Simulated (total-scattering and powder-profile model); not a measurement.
# Lines and peaks in the powder pattern of EuTiO₃

EuTiO₃, tetragonal, space group I4/mcm (No. 140), with a = 5.481 Å and c = 7.876 Å (computed by DFT). The scan is simulated, not measured: kinematic lines for Cu Kα₁ and Kα₂ radiation, an instrument's peak width, crystallites of 25 nm and a microstrain of 0.05 %, a background and counting noise; each point is the mean of five steps.

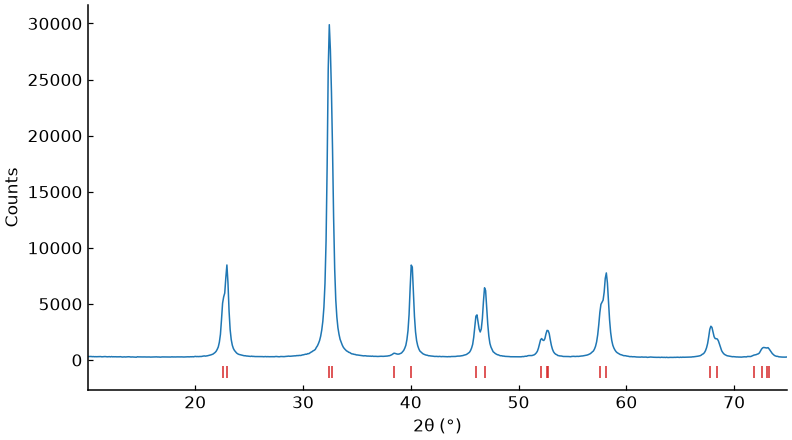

The ticks mark the lines that reach 0.4 % of the strongest. Of the 15 that reach 3 % of the strongest, ten form maxima of their own and five merge with neighbours. The highest peak, at 32.44°, is made mainly by two lines that merge: (112) and (200). Kα₂ sets a second peak of half the height beside each line, 0.19° higher for (400) at 68.4°, where a line is 0.50° wide, so that the two merge.
